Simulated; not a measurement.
# Single-point calculation, with input and output: LaAl2Ag3

- system: LaAl2Ag3 (Cmmm, 6 atoms in the cell)
- method: DFT PBEsol, scalar-relativistic, plane waves, PAW, no spin polarisation

The structure derives from a Materials Project entry. Figures and captions count atoms from 1; the log counts them from 0 in places.

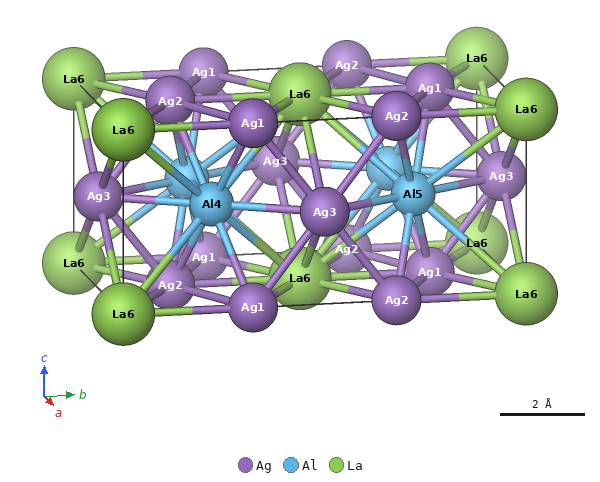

**Figure 1.** The input geometry (ball-and-stick view of the cell 2 times as large as that of the calculation, set on its symmetry axes, seen slightly off an axis; atoms are numbered from 1 in the order of the input). An atom can appear more than once, as a periodic image.

## Key numbers

```tsv
quantity	value
outcome	converged
space group (tolerance 0.01 Å)	Cmmm (65)
electrons treated	74
free energy	−29779.2115 eV
Fermi energy	12.674 eV
gap on the k-point mesh	none (metallic)
pressure	−3.15 GPa
largest force (length of the vector)	0.001 eV/Å
hardware	8 threads of Arm Neoverse V2, 24 GiB of memory available, shared host
wall time	1.1 s (CPU time 7 s)
peak memory	0.61 GiB
```

## Input file
```yaml
crystal:
  lattice:
    - [2.73786119, -4.9273043, 0.0]
    - [2.73786119, 4.9273043, 0.0]
    - [0.0, 0.0, 4.51886043]
  atoms:
    - { symbol: Ag, position: [0.6779564, 0.3220436, 0.0] }
    - { symbol: Ag, position: [0.3220436, 0.6779564, 0.0] }
    - { symbol: Ag, position: [0.5, 0.5, 0.5] }
    - { symbol: Al, position: [0.5, 0.0, 0.5] }
    - { symbol: Al, position: [0.0, 0.5, 0.5] }
    - { symbol: La, position: [0.0, 0.0, 0.0] }
basis:
  ecutwfc: 420
kpoints:
  mp_grid: { grid: [4, 4, 4] }
hamiltonian:
  xc: pbesol
scf:
  occupations: { method: gaussian, width: 0.1 }
output:
  forces: true
  stress: true
  eigenvalues: true
```

Launched with:
```bash
dft run input.yaml --threads 8 --pin off --max-ram 14336MiB --backend cpu --events-out ev --progress --plain --runs-dir out
```

## Output
```
Engine: dft, aarch64-unknown-linux-gnu
Pseudopotentials: kind: paw
Pseudopotential: Ag, paw, valence charge 19, recommended cutoff 420 eV (normal), Ag.paw
Pseudopotential: Al, paw, valence charge 3, recommended cutoff 420 eV (normal), Al.paw
Pseudopotential: La, paw, valence charge 11, recommended cutoff 420 eV (normal), La.paw
Functional definition: PBEsol
  exchange = pbesol_x
  correlation = pbesol_c
Crystal: 6 atoms, lattice volume = 121.921 Å³
Basis set: ecut = 420 eV, 2371 PW (Γ), exchange–correlation on 80×80×64 points (8 copies of the dense FFT grid, shifted against one another)
Bands: 45, of which v1, the nominal top of the filled ones, is band 37 counted from 1 (36 counted from 0)
Symmetry: 8 space group operations
Space group: Cmmm (ITA 65), of the structure as read, at distance tolerance 5.0e-5 Å
k-points: 21 of 64
Non-local potential: Ag, projectors of the file, l = 0: 3, l = 1: 2, l = 2: 2, l = 3: 1
Non-local potential: Al, projectors of the file, l = 0: 2, l = 1: 2, l = 2: 1
Non-local potential: La, projectors of the file, l = 0: 3, l = 1: 2, l = 2: 2, l = 3: 3
PAW form: soft (Blöchl's): semilocal exchange-correlation on the pseudo side does not see the compensation charge
PAW frozen core: Ag, regenerated for the run's functional, and the local potential with it (the file was generated under x = pbe(κ = 0.804, μ = 0.2195149727645171), c = pbe(β = 0.06672455060314922))
PAW frozen core: Al, regenerated for the run's functional, and the local potential with it (the file was generated under x = pbe(κ = 0.804, μ = 0.2195149727645171), c = pbe(β = 0.06672455060314922))
PAW frozen core: La, regenerated for the run's functional, and the local potential with it (the file was generated under x = pbe(κ = 0.804, μ = 0.2195149727645171), c = pbe(β = 0.06672455060314922))
PAW one-centre angular grid: Ag, 590 points (default); XC on 64 Gauss nodes
PAW one-centre angular grid: Al, 110 points (default); XC on 64 Gauss nodes
PAW one-centre angular grid: La, 590 points (default); XC on 64 Gauss nodes
Initial density: superposition of atomic densities (neutral atoms: chi_scale 0, normalization atom), corrected by the library's trained network
Initial wavefunctions: pseudopotential atomic-orbital guess
Functional: x = pbesol(κ = 0.804, μ = 0.12345679012345678), c = pbesol(β = 0.046)
SCF iter   1: F=—  HF=-29779.219112 eV  |F-HF|=—  |Δ(HF+E_count)|=         —  Δρ=5.45e-3  dr2=3.55e-2  ethr=1.77e-3  ⟨swp⟩=6.0  Hψ=3230  notcnv=0
preconditioner: auto → Kerker (q_TF=auto, 2.510 Å⁻¹)  [metal: Δε(μ)=0.014 eV  Ē_g=7.514 eV  σ=0.100 eV  W_gap=0.08  n_scr=26 (ndim 8)  ℏωp=23.3 eV  f_vac=0.000  D(μ)=5.16/eV (n_scr^D=44)]
SCF iter   2: F=—  HF=-29779.212331 eV  |F-HF|=—  |Δ(HF+E_count)|=   6.78e-3  Δρ=1.72e-3  dr2=4.03e-3  ethr=4.80e-5  ⟨swp⟩=2.1  Hψ=1859  notcnv=0
SCF iter   3: F=—  HF=-29779.211726 eV  |F-HF|=—  |Δ(HF+E_count)|=   6.05e-4  Δρ=8.84e-4  dr2=1.39e-3  ethr=5.45e-6  ⟨swp⟩=1.5  Hψ=946  notcnv=0
SCF iter   4: F=—  HF=-29779.211421 eV  |F-HF|=—  |Δ(HF+E_count)|=   3.05e-4  Δρ=1.50e-4  dr2=4.79e-5  ethr=1.88e-6  ⟨swp⟩=2.1  Hψ=1385  notcnv=0
SCF iter   5: F=—  HF=-29779.211456 eV  |F-HF|=—  |Δ(HF+E_count)|=   3.51e-5  Δρ=8.69e-5  dr2=7.81e-6  ethr=6.47e-8  ⟨swp⟩=2.0  Hψ=1641  notcnv=0
SCF iter   6: F=—  HF=-29779.211454 eV  |F-HF|=—  |Δ(HF+E_count)|=   1.73e-6  Δρ=2.56e-5  dr2=9.47e-7  ethr=1.05e-8  ⟨swp⟩=2.0  Hψ=1465  notcnv=0
SCF iter   7: F=—  HF=-29779.211454 eV  |F-HF|=—  |Δ(HF+E_count)|=   1.32e-7  Δρ=8.20e-6  dr2=1.29e-7  ethr=1.28e-9  ⟨swp⟩=2.0  Hψ=1503  notcnv=0
SCF iter   8: F=-29779.211454 eV  HF=-29779.211454 eV  |F-HF|=6.48e-9  |Δ(HF+E_count)|=   2.28e-8  Δρ=1.78e-6  dr2=1.11e-8  ethr=1.35e-10  ⟨swp⟩=8.4  Hψ=4007  notcnv=0
SCF 1 converged in 8 iterations: F = -29779.211454 eV  dr2 = 1.11e-8
  greatest PAW one-centre occupation: 1.001 electrons in one spin orbital (limit 2), on the Ag atom at site 1 (counted from 0), in its partial waves of l = 0
```

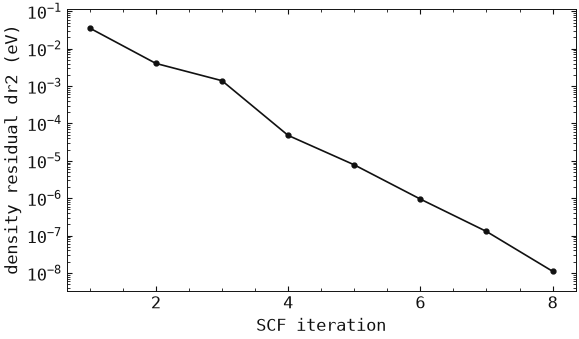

**Figure 2.** Convergence of the self-consistent field: density residual dr2 against the SCF iteration. The residual falls at every step.

```
SCF converged after 8 iterations
Free energy (F): -29779.211454 eV
Harris-Foulkes:  -29779.211454 eV  (|F-HF|=6.48e-9)
Internal energy: -29779.185002 eV  (E = F + TS)
E sigma→0 (E₀):  -29779.198228 eV
Entropy (-TS):   -0.026453 eV (-4.409 meV/atom)
Fermi energy:    12.673757 eV
--- Per-component energies (eV) ---
  E_band       = -979.132737
  E_kinetic    = 1816.080782
  E_local      = -10100.621783  (includes V_loc(G=0)·N_el)
  E_nonlocal   = 359.184857
  E_hartree    = 4577.429414
  E_xc         = -768.905482
  E_vxc        = -909.675730  (∫ρ·V_xc dr)
  E_paw        = -17737.159983  (= ΣΔE_a)
  E_vpaw       = -1298.958485  (= ΣTr[D̂ρ^β])
  E_aug_tail   = 0.000862  (compensation charges beyond the density's cutoff)
  E_ewald      = -7926.369673
  E_core_change = 1.176005  (= ΣΔE_core)
  E_smearing   = -0.026453  (= −TS)
  E_closure    = 0.000000  (closes the sum)
  Σ components = -29779.211454   (vs F -29779.211454, Δ=0.00e0)
--- Forces (eV/Å), atoms counted from 1 ---
  atom   1  Ag    -0.00000000     0.00099461    -0.00000000
  atom   2  Ag     0.00000000    -0.00099461     0.00000000
  atom   3  Ag     0.00000000    -0.00000000     0.00000000
  atom   4  Al     0.00000000     0.00000000     0.00000000
  atom   5  Al    -0.00000000     0.00000000     0.00000000
  atom   6  La     0.00000000     0.00000000     0.00000000
  max |Σ_I F_I| component: 2.17e-19 eV/Å
--- Stress (GPa, compression-positive) ---
       -2.917837       0.000000       0.000000
        0.000000      -4.231345       0.000000
        0.000000       0.000000      -2.299273
  P = ⅓ Tr σ = -3.1495 GPa (-31.495 kbar)
--- Band table (eV; the first three rows and the last of 21) ---
  k-point 0: bands = ["-79.9341", "-79.9318", "-79.6341", "-43.4591", "-43.4517", "-43.4338", "-43.4040", "-43.3794", "-43.3727", "-43.1886", "-43.1080", "-43.0499", "-20.0843", "-3.8660", "-3.7988", "-3.6742", "3.9379", "6.6959", "6.8433", "6.8653", "6.9758", "7.1165", "7.1649", "7.3567", "7.3594", "7.4150", "7.7519", "7.8685", "7.9856", "8.4268", "8.4293", "8.6871", "10.5911", "10.7843", "10.8297", "11.6123", "11.9533", "12.4139", "13.2484", "14.4881", "14.4907", "14.5095", "14.5883", "14.6569", "14.6886"]
  k-point 1: bands = ["-79.9341", "-79.9318", "-79.6342", "-43.4573", "-43.4542", "-43.4337", "-43.4040", "-43.3812", "-43.3714", "-43.1874", "-43.1080", "-43.0501", "-20.0811", "-3.8563", "-3.7935", "-3.7554", "4.4372", "6.4463", "6.7128", "6.7714", "6.9918", "7.3793", "7.3867", "7.4147", "7.4594", "7.7875", "7.7880", "7.8194", "8.0517", "8.3092", "8.3927", "8.4413", "9.3836", "10.6010", "10.8547", "11.2932", "11.7353", "12.6668", "13.8229", "14.2205", "14.2346", "14.3727", "14.4976", "14.5650", "14.6193"]
  k-point 2: bands = ["-79.9340", "-79.9318", "-79.6342", "-43.4566", "-43.4554", "-43.4337", "-43.4039", "-43.3831", "-43.3702", "-43.1862", "-43.1081", "-43.0503", "-20.0778", "-3.8465", "-3.8340", "-3.7882", "5.2658", "6.2105", "6.7712", "6.8880", "6.9646", "7.3824", "7.3862", "7.4162", "7.5462", "7.6274", "7.6926", "7.7794", "8.1050", "8.1205", "8.4379", "8.4590", "8.5570", "10.2306", "11.3264", "11.5314", "11.9591", "12.2485", "13.4498", "13.5952", "13.8483", "14.3946", "14.5078", "14.5651", "14.5938"]
  k-point 20: bands = ["-79.9339", "-79.9319", "-79.6342", "-43.4600", "-43.4520", "-43.4340", "-43.4036", "-43.3774", "-43.3759", "-43.1863", "-43.1081", "-43.0502", "-20.0764", "-3.8849", "-3.8260", "-3.7838", "5.6136", "6.4203", "6.6446", "6.8563", "7.1259", "7.1694", "7.2210", "7.2734", "7.2951", "7.6591", "7.7702", "7.9169", "8.1070", "8.1142", "8.2226", "8.3202", "9.6912", "9.7548", "9.7772", "11.6283", "12.0177", "12.8093", "13.8479", "14.3985", "14.4571", "14.4639", "14.5663", "14.5845", "14.6228"]
```
